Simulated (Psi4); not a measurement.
# M06-L/cc-pVTZ run of SiS (SMILES [Si-]#[S+])

What is the energy change on altering one bond length of SiS at M06-L/cc-pVTZ? The job is set up through a Python script.

The calculation is run with Psi4 1.11.

**The experiment to reproduce.**

NIST CCCBDB quotes, for the gas: dipole moment 1.73 D.

How close the calculation comes is told below.

**1. The structure to begin with**

The species is SiS (2 atoms), meant as a singlet with charge 0. As SMILES, `[Si-]#[S+]`. The bond length is the measured one.

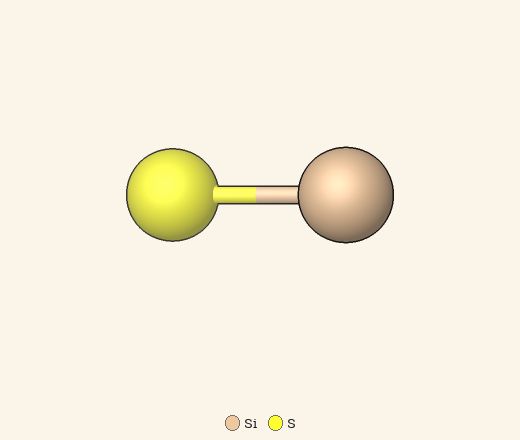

The structure, seen from a chosen angle (silicon light orange, sulfur yellow).

**2. Energy and forces at M06-L/cc-pVTZ**

The input, ssi.py:

```python
import psi4

psi4.set_memory(1600000000)
psi4.set_num_threads(1)
psi4.set_output_file('output.dat', False)

m = psi4.geometry("""
0 1
Si     0.000000     0.000000     0.000000
S      0.000000     0.000000     1.929321
symmetry c1
""")

psi4.set_options({
    'basis': 'cc-pVTZ',
    'reference': 'rks',
    'puream': True,
    'e_convergence': 1e-09,
    'd_convergence': 1e-08,
    'scf_type': 'pk',
    'dft_radial_points': 99,
    'dft_spherical_points': 590,
})

e, wfn = psi4.gradient("m06-l", molecule=m, return_wfn=True)
print('gradient / Eh bohr^-1')
print(e.np.round(6))
print(f'energy = {wfn.energy():.10f} Eh')
for k, v in sorted(psi4.core.scalar_variables().items()):
    print(f'{k:45s} {v:18.10f}')
```

Run with:

```
$ python ssi.py
```

output.dat:

```text
[...]
  Running in c1 symmetry.
[...]
  Nuclear repulsion =   61.439073741528752
[...]
  Multiplicity = 1
[...]
  Nalpha       = 15
  Nbeta        = 15
[...]
    Number of basis functions: 68
[...]
   @RKS iter   1:  -687.60723144733868   -2.27073e-01   6.62888e-03 ADIIS/DIIS
[...]
   @RKS iter  11:  -687.71037250055497   -1.13687e-13   1.81660e-09 DIIS
[...]
    Orbital Energies [Eh]
    ---------------------
    Doubly Occupied:
       1A    -88.531860     2A    -65.876866     3A     -7.883862
       4A     -5.790546     5A     -5.790546     6A     -5.790277
       7A     -5.281435     8A     -3.593523     9A     -3.593523
      10A     -3.585069    11A     -0.676362    12A     -0.409443
      13A     -0.271902    14A     -0.271902    15A     -0.257288
[...]
  @RKS Final Energy:  -687.71037250055497
   => Energetics <=
    Nuclear Repulsion Energy =             61.4390737415287518
    One-Electron Energy =               -1073.7659474359547858
    Two-Electron Energy =                 371.1814187254419721
    DFT Exchange-Correlation Energy =     -46.5649175315709272
    Empirical Dispersion Energy =           0.0000000000000000
    VV10 Nonlocal Energy =                  0.0000000000000000
    Total Energy =                       -687.7103725005549677
[...]
 Multipole Moments:
 ------------------------------------------------------------------------------------
     Multipole            Electronic (a.u.)      Nuclear  (a.u.)        Total (a.u.)
 ------------------------------------------------------------------------------------
 L = 1.  Multiply by 2.5417464519 to convert [e a0] to [Debye]
 Dipole X            :          0.0000000            0.0000000            0.0000000
 Dipole Y            :          0.0000000            0.0000000            0.0000000
 Dipole Z            :         -0.6607506            0.0013275           -0.6594231
 Magnitude           :                                                    0.6594231
[...]
  -Total Gradient:
     Atom            X                  Y                   Z
    ------   -----------------  -----------------  -----------------
       1       -0.000000000000     0.000000000000     0.006971070073
       2        0.000000000001     0.000000000000    -0.007104298886
[...]
```

The script printed:

```text
gradient / Eh bohr^-1
[[-0.        0.        0.006971]
 [ 0.        0.       -0.007104]]
energy = -687.7103725006 Eh
CURRENT ENERGY                                   -687.7103725006
CURRENT REFERENCE ENERGY                         -687.7103725006
DD SOLVATION ENERGY                                 0.0000000000
DFT FUNCTIONAL TOTAL ENERGY                      -687.7103725006
DFT TOTAL ENERGY                                 -687.7103725006
DFT VV10 ENERGY                                     0.0000000000
DFT XC ENERGY                                     -46.5649175316
GRID ELECTRONS ALPHA                               15.0000000788
GRID ELECTRONS BETA                                15.0000000788
GRID ELECTRONS TOTAL                               30.0000001576
NUCLEAR REPULSION ENERGY                           61.4390737415
ONE-ELECTRON ENERGY                             -1073.7659474360
PCM POLARIZATION ENERGY                             0.0000000000
PE ENERGY                                           0.0000000000
SCF ITERATION ENERGY                             -687.7103725006
SCF ITERATIONS                                     11.0000000000
SCF TOTAL ENERGY                                 -687.7103725006
TWO-ELECTRON ENERGY                               371.1814187254
XC GRID RADIAL POINTS                              99.0000000000
XC GRID SPHERICAL POINTS                          590.0000000000
XC GRID TOTAL POINTS                           108217.0000000000
```

Wall time 32 s (1 thread of Intel Xeon Platinum 8259CL at 2.50GHz (Skylake/Cascade Lake), shared host); peak memory 0.96 GiB.

**3. The distorted shape, same level**

The input, ssi.xyz:

```xyz
2
SSi
Si     0.000000     0.000000    -1.543479
S      0.000000     0.000000     1.929321
```

The input, calc.py:

```python
import psi4

psi4.set_memory(1600000000)
psi4.set_num_threads(1)
psi4.set_output_file('psi4.out', False)

with open('ssi.xyz') as f:
    atoms = ''.join(f.readlines()[2:])
molecule = psi4.geometry('0 1\n' + atoms + 'symmetry c1\nno_reorient\nno_com')

psi4.set_options({
    'basis': 'cc-pVTZ',
    'reference': 'rks',
    'puream': True,
    'e_convergence': 1e-09,
    'd_convergence': 1e-08,
    'scf_type': 'pk',
    'dft_radial_points': 99,
    'dft_spherical_points': 590,
})

energy_value, wavefunction = psi4.gradient("M06-L", return_wfn=True)
psi4.oeprop(wavefunction, "MULLIKEN_CHARGES", "LOWDIN_CHARGES", "DIPOLE", title="M06-L")
print('gradient / Eh bohr^-1')
print(energy_value.np.round(6))
print(f'energy = {wavefunction.energy():.10f} Eh')
```

Run with:

```
$ python calc.py
```

psi4.out:

```text
[...]
  Running in c1 symmetry.
[...]
  Nuclear repulsion =   34.132600550011517
[...]
  Multiplicity = 1
[...]
  Nalpha       = 15
  Nbeta        = 15
[...]
    Number of basis functions: 68
[...]
   @RKS iter   1:  -686.79438802850643    7.47143e-02   1.06250e-02 ADIIS/DIIS
[...]
   @RKS iter  42:  -687.47763746849034   -8.50378e-11   9.75379e-10 DIIS
[...]
    Orbital Energies [Eh]
    ---------------------
    Doubly Occupied:
       1A    -88.532776     2A    -65.971276     3A     -7.877157
       4A     -5.787297     5A     -5.782830     6A     -5.782830
       7A     -5.366256     8A     -3.677479     9A     -3.677479
      10A     -3.673379    11A     -0.592280    12A     -0.461926
      13A     -0.225066    14A     -0.202609    15A     -0.202609
[...]
  @RKS Final Energy:  -687.47763746849034
   => Energetics <=
    Nuclear Repulsion Energy =             34.1326005500115173
    One-Electron Energy =               -1018.4550752580116750
    Two-Electron Energy =                 343.1348538996648472
    DFT Exchange-Correlation Energy =     -46.2900166601549046
    Empirical Dispersion Energy =           0.0000000000000000
    VV10 Nonlocal Energy =                  0.0000000000000000
    Total Energy =                       -687.4776374684903431
[...]
  -Total Gradient:
     Atom            X                  Y                   Z
    ------   -----------------  -----------------  -----------------
       1        0.000000000000    -0.000000000000    -0.049490798388
       2        0.000000000000    -0.000000000000     0.049496242236
[...]
 Multipole Moments:
 ------------------------------------------------------------------------------------
     Multipole            Electronic (a.u.)      Nuclear  (a.u.)        Total (a.u.)
 ------------------------------------------------------------------------------------
 L = 1.  Multiply by 2.5417464519 to convert [e a0] to [Debye]
 Dipole X            :          0.0000000            0.0000000            0.0000000
 Dipole Y            :          0.0000000            0.0000000            0.0000000
 Dipole Z            :        -19.7284512           17.4996765           -2.2287747
 Magnitude           :                                                    2.2287747
[...]
  Mulliken Charges: (a.u.)
   Center  Symbol    Alpha    Beta     Spin     Total
       1    SI     6.83109  6.83109  0.00000  0.33783
       2     S     8.16891  8.16891  0.00000 -0.33783
   Total alpha = 15.00000, Total beta = 15.00000, Total charge =  0.00000
  Lowdin Charges: (a.u.)
   Center  Symbol    Alpha    Beta     Spin     Total
       1    SI     6.83476  6.83476  0.00000  0.33048
       2     S     8.16524  8.16524  0.00000 -0.33048
  Total alpha = 15.00000, Total beta = 15.00000, Total charge =  0.00000
```

Standard output:

```text
gradient / Eh bohr^-1
[[ 0.       -0.       -0.049491]
 [ 0.       -0.        0.049496]]
energy = -687.4776374685 Eh
```

Wall time 48 s (1 thread of Intel Xeon Platinum 8259CL at 2.50GHz (Skylake/Cascade Lake), shared host); peak memory 0.92 GiB.

**4. Summary of results**

At M06-L/cc-pVTZ:

```
                                                          quantity          value
                                         first shape: total energy  -687.71037 Eh
                                        first shape: dipole moment         1.68 D
                                          first shape: HOMO energy       -7.00 eV
                                          first shape: LUMO energy       -2.85 eV
                                        first shape: HOMO–LUMO gap        4.15 eV
                             first shape: largest force on an atom     0.365 eV/Å
                                     distorted shape: total energy  -687.47764 Eh
                                    distorted shape: dipole moment         5.66 D
                                      distorted shape: HOMO energy       -5.51 eV
                                      distorted shape: LUMO energy       -5.03 eV
                                    distorted shape: HOMO–LUMO gap        0.48 eV
                         distorted shape: largest force on an atom     2.545 eV/Å
energy change with the Si1–S2 bond stretched from 1.929 to 3.473 Å       6.333 eV
```

What this shows: One bond (distorted shape) is far stretched, which a spin-restricted single reference describes badly; a broken-symmetry solution may lie lower. With the Si1–S2 bond stretched from 1.929 to 3.473 Å the energy rises by 6.33 eV (611 kJ/mol). The first shape isn't relaxed at this level, so the change isn't measured from a minimum. A restricted reference can't describe the breaking bond well at this length. The largest force (first shape) is 0.37 eV/Å: the shape isn't a stationary point for this species at this level. Experiment gives 1.73 D for the dipole moment (NIST CCCBDB), so the computed value is 0.05 D (3 %) too low.
